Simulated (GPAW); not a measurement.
# Magnetic state of Mn2Ga2S5 from several starts, part 2 of 2

Does Mn2Ga2S5 prefer parallel or opposed moments, or none?

GPAW 26.7.0; PBE with U = 4 eV on Mn d; plane waves with GPAW's PAW setups, scalar-relativistic.

So far. Step 2 (Start 1: ferro ++): After 14 cycles the largest moment stands at 4.46 μB.

### Step 3. Start 2: antiferro +-

Reversing part of the moments tests the sign of the couplings between them.

Input file order2.py:

```python
import json
import numpy as np
from ase import Atoms
from ase.parallel import paropen, parprint
from gpaw import GPAW

atoms = Atoms(['Mn', 'Mn', 'Ga', 'Ga', 'S', 'S', 'S', 'S', 'S'],
    cell=[[3.72795449, 0.0, 0.0],
         [-1.86397725, 3.22850329, 0.0],
         [0.0, 0.0, 15.333456]],
    scaled_positions=[[0.33333333, 0.66666667, 0.401899],
         [0.66666667, 0.33333333, 0.598101],
         [0.33333333, 0.66666667, 0.828604],
         [0.66666667, 0.33333333, 0.171396],
         [0.0, 0.0, 0.5],
         [0.33333333, 0.66666667, 0.68311],
         [0.66666667, 0.33333333, 0.31689],
         [0.33333333, 0.66666667, 0.105892],
         [0.66666667, 0.33333333, 0.894108]],
    pbc=True,
    magmoms=[4.5, -4.5, 0.0, 0.0, 0.0, 0.0, 0.0, 0.0, 0.0])
atoms.calc = GPAW(mode={'name': 'pw', 'ecut': 550},
    xc='PBE',
    kpts={'size': (8, 8, 2), 'gamma': True},
    occupations={'name': 'fermi-dirac', 'width': 0.02},
    convergence={'density': 1e-05, 'energy': 1e-05},
    maxiter=200,
    setups={'Mn': ':d,4.0'},
    txt='order2.txt')
e = atoms.get_potential_energy(force_consistent=True)
res = {'free_energy': e, 'energy_sigma0': atoms.get_potential_energy(), 'fermi_energy': atoms.calc.get_fermi_level()}
res['moments'] = atoms.get_magnetic_moments().tolist()
res['total'] = atoms.get_magnetic_moment()
parprint('site moments (muB):', np.round(res['moments'], 3))
parprint(f"total moment: {res['total']:.3f} muB")
parprint(f'free energy: {e:.6f} eV')
atoms.calc.write('order2.gpw')
with paropen('results.json', 'w') as f:
    json.dump(res, f)
```

The run is started by

```sh
$ OMP_NUM_THREADS=1 mpirun -n 2 gpaw python order2.py > order2.log
```

The log of the run:

```text
site moments (muB): [ 4.427 -4.427 -0.014  0.014  0.    -0.031  0.031  0.012 -0.012]
total moment: 0.000 muB
free energy: -50.052609 eV

--- order2.txt ---
Input parameters:
  mode=PW(ecut=550),
  convergence={'density': 1e-05, 'energy': 1e-05},
  kpts=MonkhorstPack(size=(8, 8, 2), gamma=True),
  maxiter=200,
  occupations=Occupations(name='fermi-dirac', width=0.02),
  setups={'Mn': ':d,4.0'},
  xc=XC(name='PBE')

Diagonalizing LCAO Hamiltonian
Converting LCAO to pw mode

            S
        Ga

        S

            Mn

       SMn

            S

            Ga
        S

Atoms  # Å, Bohr magnetons
|   | symbol |         x |        y |         z |    initial magnetic moments |
|---|--------|-----------|----------|-----------|-----------------------------|
| 0 |     Mn | -0.000000 | 2.152336 |  6.162501 | ( 0.0000,  0.0000,  4.5000) |
| 1 |     Mn |  1.863977 | 1.076168 |  9.170955 | ( 0.0000,  0.0000, -4.5000) |
| 2 |     Ga | -0.000000 | 2.152336 | 12.705363 | ( 0.0000,  0.0000,  0.0000) |
| 3 |     Ga |  1.863977 | 1.076168 |  2.628093 | ( 0.0000,  0.0000,  0.0000) |
| 4 |      S |  0.000000 | 0.000000 |  7.666728 | ( 0.0000,  0.0000,  0.0000) |
| 5 |      S | -0.000000 | 2.152336 | 10.474437 | ( 0.0000,  0.0000,  0.0000) |
| 6 |      S |  1.863977 | 1.076168 |  4.859019 | ( 0.0000,  0.0000,  0.0000) |
| 7 |      S | -0.000000 | 2.152336 |  1.623690 | ( 0.0000,  0.0000,  0.0000) |
| 8 |      S |  1.863977 | 1.076168 | 13.709766 | ( 0.0000,  0.0000,  0.0000) |

Unit cell  # Å
| periodic |         x |        y |         z |   lengths |     angles |
|----------|-----------|----------|-----------|-----------|------------|
|      yes |  3.727954 | 0.000000 |  0.000000 |  3.727954 |  90.000000 |
|      yes | -1.863977 | 3.228503 |  0.000000 |  3.727954 |  90.000000 |
|      yes |  0.000000 | 0.000000 | 15.333456 | 15.333456 | 120.000000 |

Number of symmetries: 2

BZ-sampling:
  Number of BZ points: 128
  Number of IBZ points: 42

  Monkhorst-Pack size: [8, 8, 2]
  Monkhorst-Pack shift: [0.0625, 0.0625, 0.25]

Plane wave coefficients: 5432
Cutoff: 550.0 eV

Spin-components: 2 (collinear spins)
Bands:           44
Projectors:      47
Spin-degeneracy: 1
Datatype:        complex128

Parallelization:
  kpt:    2
  domain: 1
  band:   1

Density:
  Valence electrons: 66.0
  Components: 2
  Grid points: [21 21 84]
  Charge: 0.0  # |e|

Potential:
  Grid points: [21 21 84]

[... setups left out ...]
Reference energy: -223085.618691  # eV

eigensolver:
  PPCG
  Converge bands: occupied
  niter=2

density mixing:
  MSR1-Mixer
  Pratt-step length: 0.05
  Maximum mixing coefficient: 0.75
  Old densities: 10
  SVD Regularization: 0.005
  Good broyden scale: 1.0
  Trust region scale: 1.0
  Backstep threshold: 4.0
  History deletion threshold: 6.0
  Fourier metric: weight=20.0, sigma=0.015

occupation numbers:
  Fermi-Dirac:
    width: 0.0200  # eV

poisson solver:
  ecut: 4400.0  # eV

xc functional:
  name: PBE with 2 nearest neighbor stencil

convergence criteria:
- Maximum integral of absolute [dens]ity change: 1e-05 electrons / valence electron
- Maximum [total energy] change in last 3 cyles: 1e-05 eV / valence electron
- Maximum integral of absolute [eigenst]ate change: 4e-08 eV^2 / valence electron
maximum number of iterations: 200

SCF iterations
|iter     |      energy | eigst |  dens |  magmom |
|---------|-------------|-------|-------|---------|
|iter:   1|  -50.981189 | +0.17 |       |  +0.0000|
|iter:   2|  -50.779191 | -1.20 | -0.97 |  +0.0000|
|iter:   3|  -50.204527 | -1.05 | -1.02 |  +0.0000|
|iter:   4|  -50.106627 | -1.55 | -1.37 |  -0.0000|
|iter:   5|  -50.124814 | -1.47 | -1.66 |  +0.0000|
|iter:   6|  -50.051963 | -1.85 | -1.90 |  +0.0000|
|iter:   7|  -50.052594 | -3.21 | -2.20 |  +0.0000|
|iter:   8|  -50.052558c| -4.29 | -2.88 |  +0.0000|
|iter:   9|  -50.052604c| -5.13 | -3.20 |  +0.0000|
|iter:  10|  -50.052608c| -5.94 | -3.64 |  +0.0000|
|iter:  11|  -50.052609c| -6.54 | -4.09 |  +0.0000|
|iter:  12|  -50.052609c| -7.30 | -4.50 |  +0.0000|
|iter:  13|  -50.052609c| -7.66c| -4.90 |  -0.0000|
|iter:  14|  -50.052609c| -7.96c| -5.43c|  +0.0000|

Converged in 14 steps
Energy contributions relative to reference atoms: (reference = -223085.618691)

Energy contributions:
  Kinetic:          96.464333
  Coulomb:         -84.131367
  Zero:              0.586877
  External:          0.000000
  Xc:              -62.972452
  Entropy:          -0.000000
  Spinorbit:         0.000000
  ----------------------------
  Free energy:     -50.052609
  Extrapolated:    -50.052609

dipole moment: (-5.972443, -10.344574, -0.000218)  # |e|*Ang

Total magnetic moment: (0.000000, 0.000000, 0.000000)

Local magnetic moments
|        x |        y |         z |
|----------|----------|-----------|
| 0.000000 | 0.000000 |  4.427157 |  # Mn   0
| 0.000000 | 0.000000 | -4.427157 |  # Mn   1
| 0.000000 | 0.000000 | -0.013748 |  # Ga   2
| 0.000000 | 0.000000 |  0.013748 |  # Ga   3
| 0.000000 | 0.000000 |  0.000000 |  # S    4
| 0.000000 | 0.000000 | -0.031192 |  # S    5
| 0.000000 | 0.000000 |  0.031192 |  # S    6
| 0.000000 | 0.000000 |  0.011958 |  # S    7
| 0.000000 | 0.000000 | -0.011958 |  # S    8

Fermi level: 5.328
Eigenvalues  # (at kpt = [0.000, 0.000, 0.000])
| band index |      eig [eV] | occ [0-1] |      eig [eV] | occ [0-1] |
|------------|---------------|-----------|---------------|-----------|
|          0 |       -75.657 |     1.000 |       -75.657 |     1.000 |
|        ... |               |           |               |           |
|         25 |         2.536 |     1.000 |         2.536 |     1.000 |
|         26 |         3.420 |     1.000 |         3.420 |     1.000 |
|         27 |         3.420 |     1.000 |         3.420 |     1.000 |
|         28 |         3.718 |     1.000 |         3.718 |     1.000 |
|         29 |         4.305 |     1.000 |         4.305 |     1.000 |
|         30 |         4.305 |     1.000 |         4.305 |     1.000 |
|         31 |         5.074 |     1.000 |         5.074 |     1.000 |
|         32 |         5.074 |     1.000 |         5.074 |     1.000 |
|         33 |         5.552 |     0.000 |         5.552 |     0.000 |
|         34 |         6.060 |     0.000 |         6.060 |     0.000 |
|         35 |         8.458 |     0.000 |         8.458 |     0.000 |
|         36 |         8.645 |     0.000 |         8.645 |     0.000 |
|         37 |         8.646 |     0.000 |         8.646 |     0.000 |
|         38 |         8.821 |     0.000 |         8.821 |     0.000 |
|         39 |         9.012 |     0.000 |         9.012 |     0.000 |
|         40 |         9.014 |     0.000 |         9.014 |     0.000 |
|        ... |               |           |               |           |
|         43 |         9.889 |     0.000 |         9.889 |     0.000 |

Gap: 0.478 eV
Transition (v -> c):
  (s=0, k=1, n=32, [0.00, 0.00, 0.50]) -> (s=0, k=0, n=33, [0.00, 0.00, 0.00])
Direct/indirect transitions are different
Direct gap: 0.478 eV
Transition at: (s=0, k=0, n=32, [0.00, 0.00, 0.00])
```

Run time: 3.9 min. Hardware: 2 MPI ranks of Arm Neoverse V2, shared host; peak memory 0.91 GiB.

Spin moment in the augmentation sphere by atom:

| atom | spin moment in the augmentation sphere (μB) |
| --- | --- |
| Mn1 | 4.43 |
| Mn2 | -4.43 |
| Ga3 | -0.01 |
| Ga4 | 0.01 |
| S5 | 0.00 |
| S6 | -0.03 |
| S7 | 0.03 |
| S8 | 0.01 |
| S9 | -0.01 |

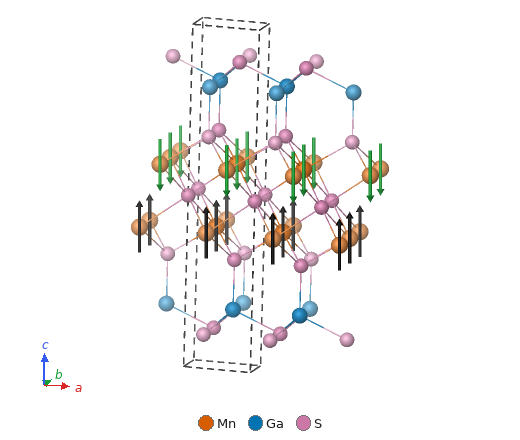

Spin moment in the augmentation sphere as arrows, the longest 4.43 μB. Up and down stand for the sign. Arrows give size and sign along the axis of quantisation, drawn up and down the page. The two directions have two colours. 2×1×1 cells are drawn. Some periodic images of atoms are drawn too.

This step gave:

```yaml
magnetization: 0 μB
final_state: antiferromagnetic
```

It lies 23.8 meV a seeded atom under the first start, and its largest moment is 4.43 μB against 4.46 μB.

### Step 4. Run 3 (no spin polarisation)

A run without seeds gives the energy of the state without moments.

nospin.py is the script of step 3 with these lines changed:

```diff
@@ -19,4 +19,3 @@
          [0.66666667, 0.33333333, 0.894108]],
-    pbc=True,
-    magmoms=[4.5, -4.5, 0.0, 0.0, 0.0, 0.0, 0.0, 0.0, 0.0])
+    pbc=True)
 atoms.calc = GPAW(mode={'name': 'pw', 'ecut': 550},
@@ -28,11 +27,7 @@
     setups={'Mn': ':d,4.0'},
-    txt='order2.txt')
+    txt='nospin.txt')
 e = atoms.get_potential_energy(force_consistent=True)
 res = {'free_energy': e, 'energy_sigma0': atoms.get_potential_energy(), 'fermi_energy': atoms.calc.get_fermi_level()}
-res['moments'] = atoms.get_magnetic_moments().tolist()
-res['total'] = atoms.get_magnetic_moment()
-parprint('site moments (muB):', np.round(res['moments'], 3))
-parprint(f"total moment: {res['total']:.3f} muB")
 parprint(f'free energy: {e:.6f} eV')
-atoms.calc.write('order2.gpw')
+atoms.calc.write('nospin.gpw')
 with paropen('results.json', 'w') as f:
```

The run is started by

```sh
$ OMP_NUM_THREADS=1 mpirun -n 2 gpaw python nospin.py > nospin.log
```

The log of the run:

```text
free energy: -41.286737 eV

--- nospin.txt ---
Input parameters:
  mode=PW(ecut=550),
  convergence={'density': 1e-05, 'energy': 1e-05},
  kpts=MonkhorstPack(size=(8, 8, 2), gamma=True),
  maxiter=200,
  occupations=Occupations(name='fermi-dirac', width=0.02),
  setups={'Mn': ':d,4.0'},
  xc=XC(name='PBE')

Diagonalizing LCAO Hamiltonian
Converting LCAO to pw mode

            S
        Ga

        S

            Mn

[...]
|        ... |               |           |
|         25 |         3.557 |     2.000 |
|         26 |         3.564 |     2.000 |
|         27 |         3.645 |     2.000 |
|         28 |         3.692 |     2.000 |
[...]
|         38 |         8.232 |     0.000 |
|         39 |         8.350 |     0.000 |
|         40 |         8.764 |     0.000 |
|        ... |               |           |
|         43 |         9.627 |     0.000 |

No gap
No difference between direct/indirect transitions

[key lines of the parts left out:]
Free energy:     -41.286737
Converged in 51 steps
dipole moment: (-5.971150, -10.342336, -0.000218)  # |e|*Ang
Fermi level: 5.323
```

It took 7.6 min on 2 MPI ranks; peak memory 0.68 GiB.

This step gave:

* final state: non-magnetic (no spin polarisation)

It lies 4359 meV a seeded atom over the first start.

### Step 5. Energies of the orders

These are free energies at a smearing of 0.02 eV, so its entropy term is in the differences. They are divided by the number of seeded atoms, so that cells of unlike size compare.

Orders:

| start | final state | typed order kept | energy over the lowest (meV a seeded atom) | largest site moment (μB) | net moment (μB a primitive cell) | mesh matched | CPU time (s) |
| --- | --- | --- | --- | --- | --- | --- | --- |
| ferro ++ | ferromagnetic | yes | 23.83 | 4.465 | 9.998 | yes | 520 |
| antiferro +- | antiferromagnetic | yes | 0 | 4.427 | 0 | yes | 463 |
| no spin polarisation | non-magnetic | - | 4383 | 0 | 0 | yes | 906.5 |

### Step 6. Results

| Item | Value |
| --- | --- |
| lowest state found | antiferromagnetic (typed antiferro +-) |
| largest site moment | 4.43 μB |
| next state | ferromagnetic, 23.8 meV a seeded atom higher |
| run without spin seeds, over the lowest | 4383 meV a seeded atom |

**Reading.** The lowest state found is antiferromagnetic, reached from the start antiferro +-, with moments up to 4.43 μB. The next state costs 24 meV a seeded atom. Under a U a spinless open shell is left with part-filled orbitals, which the U penalises, so its energy is no clean measure of what the moments gain. This is the lowest of 3 finished starts, no proof of the ground state.

[Logs and program files are shortened in this print: banners, set-up blocks, solver, clock and traceback lines can be left out without a mark of their own.]

[Logs are printed without paths, hosts, clocks, repeated set-up lines and the standing remarks that a program may print on its own settings, such as how far it seeks lower states.]

[Hosts, paths, dates, database ids (printed as entryN), source tags and the programs' standing remarks are cut or masked in the printed files.]

[Where a cell is said to come from a database of computed structures, the database is the Materials Project.]
